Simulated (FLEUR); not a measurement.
## A series of single points on HfB

System: HfB (Fm-3m, 2 atoms in the cell).
Method: Kohn-Sham DFT of a periodic cell, RPBE, all-electron, no spin polarisation (FLEUR MaX-R8.1 (later development tree)).

The 5 runs differ only in the geometry, by an even scaling of the cell at fixed fractional positions. The structure derives from an entry of the Crystallography Open Database.

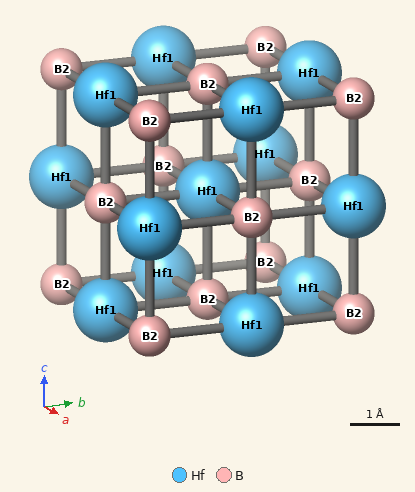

Figure 1. The structure of run 3 (ball-and-stick view of the cell 4 times as large as that of the calculation, set on its symmetry axes, seen slightly off an axis; atoms are numbered from 1 in the order of the input).

## Input of run 3
```
<?xml version="1.0" encoding="UTF-8" standalone="no"?>
<fleurInput fleurInputVersion="0.39">
   <comment>
      HfB                                                                                                 
   </comment>
   <calculationSetup>
      <cutoffs Kmax="4.5" Gmax="22.5" GmaxXC="22.5" numbands="0"/>
      <scfLoop itmax="60" minDistance="0.00001" maxIterBroyd="15" imix="Anderson" alpha="0.05" precondParam="0.0" spinf="2.0" sdNocoIR="T"/>
      <coreElectrons ctail="T" frcor="F" kcrel="0" coretail_lmax="0"/>
      <xcFunctional name="Rpbe" relativisticCorrections="F"/>
      <magnetism jspins="1"/>
      <soc l_soc="F" theta="0.0" phi="0.0" spav="F"/>
      <expertModes spex="0" secvar="F"/>
      <geometryOptimization l_f="F" forcealpha="1.0" forcemix="BFGS" epsdisp="0.00001" epsforce="0.00001"/>
      <ldaU l_linMix="F" mixParam="0.05" spinf="1.0"/>
   </calculationSetup>
   <cell>
      <bzIntegration valenceElectrons="29.0" mode="gauss" fermiSmearingEnergy="0.00734986">
         <kPointListSelection listName="default-1"/>
         <!-- k-points included here -->
         <xi:include xmlns:xi="http://www.w3.org/2001/XInclude" href="kpts.xml"> </xi:include>
      </bzIntegration>
      <!-- symmetry operations included here -->
      <xi:include xmlns:xi="http://www.w3.org/2001/XInclude" href="sym.xml"> </xi:include>
      <bulkLattice scale="1.0000000000">
         <bravaisMatrix>
            <row-1>    0.0000000000000000     4.3652673478260002     4.3652673478260002</row-1>
            <row-2>    4.3652673478260002     0.0000000000000000     4.3652673478260002</row-2>
            <row-3>    4.3652673478260002     4.3652673478260002     0.0000000000000000</row-3>
         </bravaisMatrix>
      </bulkLattice>
   </cell>
   <atomSpecies>
      <species name="Hafnium (Hf)" element="Hf" atomicNumber="72">
         <mtSphere radius="2.42" gridPoints="827" logIncrement="0.016"/>
         <atomicCutoffs lmax="10" lnonsphr="8"/>
         <electronConfig flipSpins="F">
            <coreConfig>(1s1/2) (2s1/2) (2p1/2) (2p3/2) (3s1/2) (3p1/2) (3p3/2) (4s1/2) (3d3/2) (3d5/2) (4p1/2) (4p3/2) (4d3/2) (4d5/2)</coreConfig>
            <valenceConfig>(5s1/2) (5p1/2) (5p3/2) (6s1/2) (4f5/2) (4f7/2) (5d3/2) (5d5/2)</valenceConfig>
            <stateOccupation state="(5d3/2)" spinUp="0.400000" spinDown="0.400000"/>
            <stateOccupation state="(5d5/2)" spinUp="0.600000" spinDown="0.600000"/>
         </electronConfig>
         <energyParameters s="6" p="6" d="5" f="4"/>
         <lo type="SCLO" l="0" n="5" eDeriv="0"/>
         <lo type="SCLO" l="1" n="5" eDeriv="0"/>
         <lo type="SCLO" l="2" n="5" eDeriv="2"/>
         <lo type="SCLO" l="3" n="4" eDeriv="2"/>
      </species>
      <species name="Boron (B)" element="B" atomicNumber="5">
         <mtSphere radius="1.5" gridPoints="513" logIncrement="0.02"/>
         <atomicCutoffs lmax="6" lnonsphr="4"/>
         <electronConfig flipSpins="F">
            <coreConfig>(1s1/2)</coreConfig>
            <valenceConfig>(2s1/2) (2p1/2) (2p3/2)</valenceConfig>
            <stateOccupation state="(2p1/2)" spinUp="0.166667" spinDown="0.166667"/>
            <stateOccupation state="(2p3/2)" spinUp="0.333333" spinDown="0.333333"/>
         </electronConfig>
         <energyParameters s="2" p="2" d="3" f="4"/>
         <lo type="SCLO" l="0" n="2" eDeriv="2"/>
         <lo type="SCLO" l="1" n="2" eDeriv="2"/>
         <lo type="SCLO" l="2" n="3" eDeriv="2"/>
      </species>
   </atomSpecies>
   <atomGroups>
      <atomGroup species="Hafnium (Hf)">
         <relPos label="                   1">1.000/2.000 1.000/2.000 1.000/2.000</relPos>
         <force calculate="T" relaxXYZ="TTT"/>
      </atomGroup>
      <atomGroup species="Boron (B)">
         <relPos label="                   2">.0000000000 .0000000000 .0000000000</relPos>
         <force calculate="T" relaxXYZ="TTT"/>
      </atomGroup>
   </atomGroups>
   <output dos="F" band="F" slice="F">
      <checks vchk="F" cdinf="F"/>
      <bandDOS minEnergy="-.5*Htr" maxEnergy="0.5*Htr" sigma="0.015" storeEVData="T"/>
      <vacuumDOS vacdos="F" integ="F" star="F" nstars="0" locx1="0.0" locy1="0.0" locx2="0.0" locy2="0.0" nstm="0" tworkf="0.0"/>
      <unfoldingBand unfoldBand="F" supercellX="1" supercellY="1" supercellZ="1"/>
      <plotting iplot="0" polar="F">
         <plot TwoD="T" vec1="  1.0  0.0  0.0" vec2="  0.0  1.0  0.0" vec3="  0.0  0.0  1.0" zero="  0.0  0.0  0.0" file="plot"/>
      </plotting>
      <chargeDensitySlicing numkpt="0" minEigenval="0.0" maxEigenval="0.0" nnne="0" pallst="F"/>
      <specialOutput eonly="F"/>
      <moessbauerParams electricFieldGradient="T" isomerShift="T" coreHyperfine="T" valenceHyperfine="T"/>
      <magneticCircularDichroism mcd="F" energyLo="-10.0" energyUp="0.0"/>
   </output>
  <!-- We include the file relax.xml here to enable relaxations (see documentation) -->
  <xi:include xmlns:xi="http://www.w3.org/2001/XInclude" href="relax.xml"> <xi:fallback/> </xi:include>
</fleurInput>
```

Command:
```bash
inpgen -f crystal.txt -profile moderate; fleur_MPI
```

Run 2 has the same physical settings and fractional positions; its lattice vectors (Å) are:
```
   0.000000    2.278780    2.278780
   2.278780    0.000000    2.278780
   2.278780    2.278780    0.000000
```

## Results, with one run withheld

```tsv
run	volume per atom (Å³)	free energy per atom, from the lowest run given (meV)
1	11.587	315.01
2	11.833	?
3	12.326	118.88
4	12.819	32.21
5	13.066	0.00
```

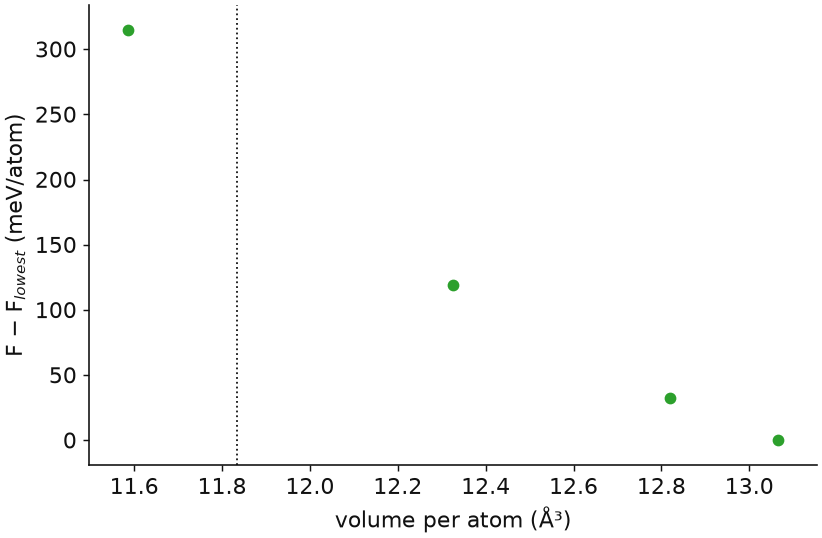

Figure 2. Free energy per atom of the runs given; the dotted line marks run 2.

Estimate the energy of run 2 from the others.

A quadratic polynomial in V^(−2/3) (the Birch–Murnaghan form), fitted to the 4 runs given, misses them by at most 0.05 meV per atom. With x = V^(−2/3) − 0.18638 Å⁻², it reads F = 98.326 + 19429 x + 5.4789e+05 x² (meV per atom). At run 2 it gives 239.76 meV per atom, and the run itself gives 239.69. The fit has no minimum inside this range.

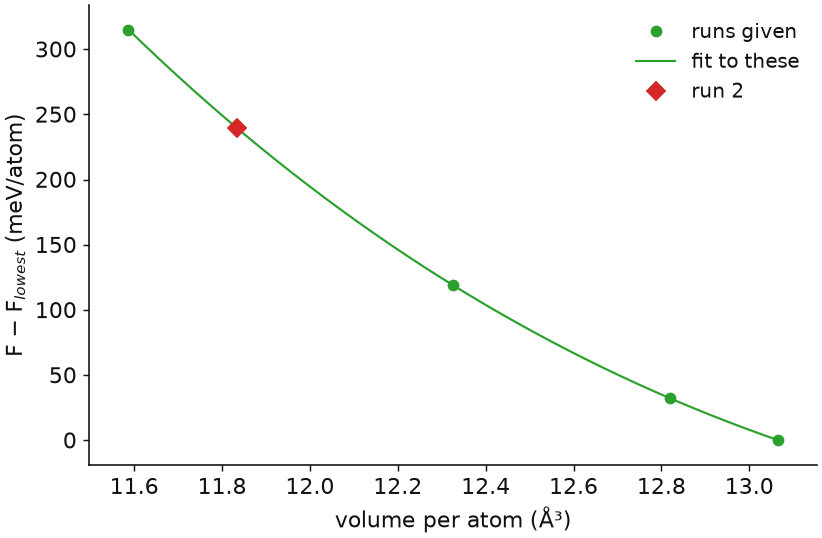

Figure 3. The fit and the withheld run.

## End of the output (run 2)
```
[...]

 Iteration:     8   Distance:       0.06306972 me/bohr^3
Nuclear radius smaller than smallest radial mesh point for atom type 2 -- skipping its core isomer shift
Nuclear radius smaller than smallest radial mesh point for atom type 2 -- skipping its isomer shift

 Iteration:     9   Distance:       0.06307137 me/bohr^3
Nuclear radius smaller than smallest radial mesh point for atom type 2 -- skipping its core isomer shift
Nuclear radius smaller than smallest radial mesh point for atom type 2 -- skipping its isomer shift

 Iteration:    10   Distance:       0.00489134 me/bohr^3
Nuclear radius smaller than smallest radial mesh point for atom type 2 -- skipping its core isomer shift
Nuclear radius smaller than smallest radial mesh point for atom type 2 -- skipping its isomer shift

 Iteration:    11   Distance:       0.00344493 me/bohr^3
Nuclear radius smaller than smallest radial mesh point for atom type 2 -- skipping its core isomer shift
Nuclear radius smaller than smallest radial mesh point for atom type 2 -- skipping its isomer shift

 Iteration:    12   Distance:       0.00054530 me/bohr^3
Nuclear radius smaller than smallest radial mesh point for atom type 2 -- skipping its core isomer shift
Nuclear radius smaller than smallest radial mesh point for atom type 2 -- skipping its isomer shift

 Iteration:    13   Distance:       0.00006096 me/bohr^3
Nuclear radius smaller than smallest radial mesh point for atom type 2 -- skipping its core isomer shift
Nuclear radius smaller than smallest radial mesh point for atom type 2 -- skipping its isomer shift

 Iteration:    14   Distance:       0.00002548 me/bohr^3
Nuclear radius smaller than smallest radial mesh point for atom type 2 -- skipping its core isomer shift
Nuclear radius smaller than smallest radial mesh point for atom type 2 -- skipping its isomer shift

 Iteration:    15   Distance:       0.00000174 me/bohr^3

 ********************************************************************
 Run finished successfully
 Stop message:
   all done
 ********************************************************************
```

Notes: Spin–orbit coupling is left out, which matters for Hf.

Cost: 5 timed runs behind this (RPBE equation of state; inputs of 2 atoms) needed 32 to 38 s of wall time each (median 36 s), on one thread of Arm Neoverse V1. The hosts were shared with other jobs.
